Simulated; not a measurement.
# Ir on the Al site in Al₂O₃: how the atoms around it move

Ir on the Al site in Al₂O₃, a crystal with space group R3̄c: charge state +1, in a supercell of 80 atoms whose total spin moment was set to 1 μB. The atoms were relaxed with PBEsol.

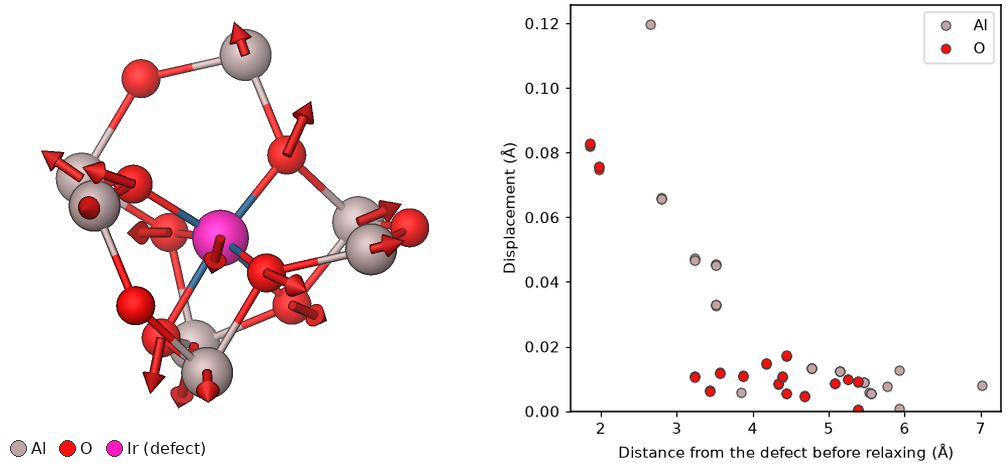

Left: the surroundings of the defect before relaxing, with arrows 13 times as long as the displacements. Right: how far each other atom moves.

The nearest neighbours of the Ir atom are six O. Their distance from it grows from 1.92 to 1.99 Å on average. The largest displacement of another atom is 0.12 Å; beyond 4.8 Å, half the shortest distance between a defect and its periodic image, no atom moves by more than 0.02 Å.

Measured cost: 2 min on 2 threads of Arm Neoverse V2, shared host (relaxation of atoms, PBEsol, spin-polarised, Al31IrO48, 80 atoms, charge +1, k-mesh 1×1×1, cutoff 420 eV).
